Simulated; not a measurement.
# Atoms in BaIn₄

BaIn₄ in the tetragonal space group I4/mmm; a = 5.006 Å and c = 12.080 Å. This is the relaxed structure, by r²SCAN.

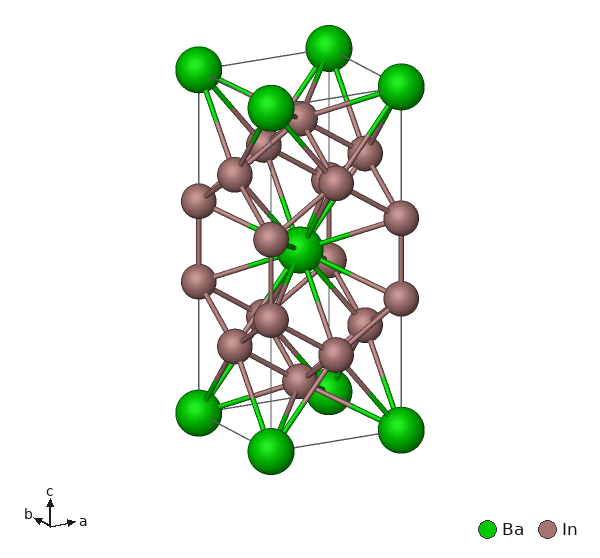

An atom on a face belongs half to this cell, one on an edge a quarter and one at a corner an eighth, since the neighbouring cells share it. That gives:

```
element        place  drawn  share of each  atoms
     Ba  at a corner      8            1/8      1
     Ba       inside      1              1      1
     In   on an edge      8            1/4      2
     In    on a face      8            1/2      4
     In       inside      2              1      2
```

So the cell holds 2 Ba and 8 In, which is two formula units of BaIn₄.

Its volume is 302.77 Å³ and the atoms in it weigh 1193.20 u, so the density is 1193.20 × 1.6605 / 302.77 = 6.54 g/cm³.

Whether BaIn₄ takes this structure at room conditions isn't tested here.

The run (cell relaxation, r2SCAN, BaIn4, 5 atoms, k-mesh 11×11×11, cutoff 500 eV) took 6.6 min on 1 thread of Arm Neoverse V1, shared host.
